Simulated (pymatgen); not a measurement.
# What a change of the lattice constants does to the lines of K₃Mo₂Cl₉

K₃Mo₂Cl₉ in the hexagonal space group P6₃/m, with a = 7.099 Å and c = 16.623 Å. Kinematic patterns for X-rays of 0.5 Å, computed for this cell and for copies with all axes scaled by −1.0 % and +2.0 %.

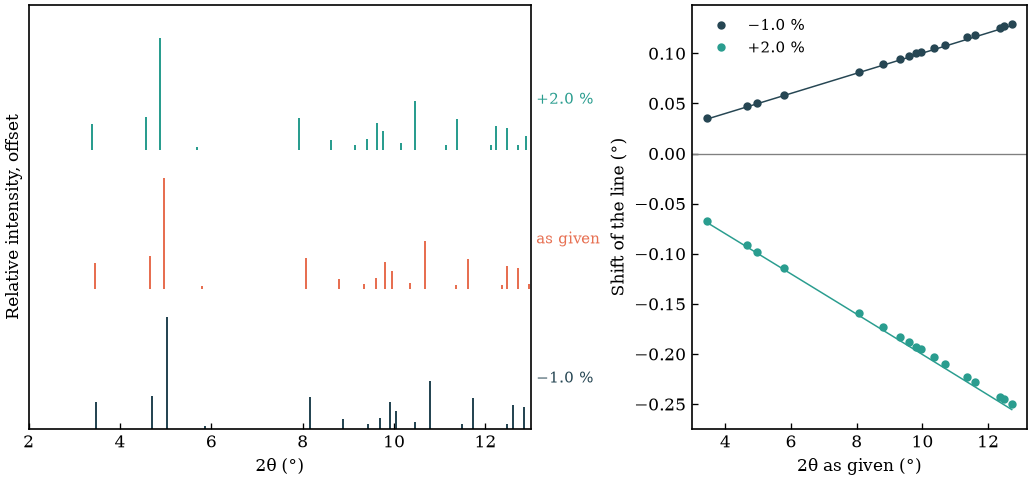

When every axis grows by 2.0 %, (002) at 3.45° moves by −0.07° and (205) at 12.72° by −0.25°. Differentiating Bragg's law gives Δ(2θ) = −2 tan θ · Δd/d (the curves on the right), so the same strain shifts lines at high angles most. That's why lattice constants are best taken from them.

What the underlying runs cost (pymatgen, X-ray powder pattern, K3Mo2Cl9): 3 runs, 1.3 s each, on 1 thread of Arm Neoverse V2, shared host.
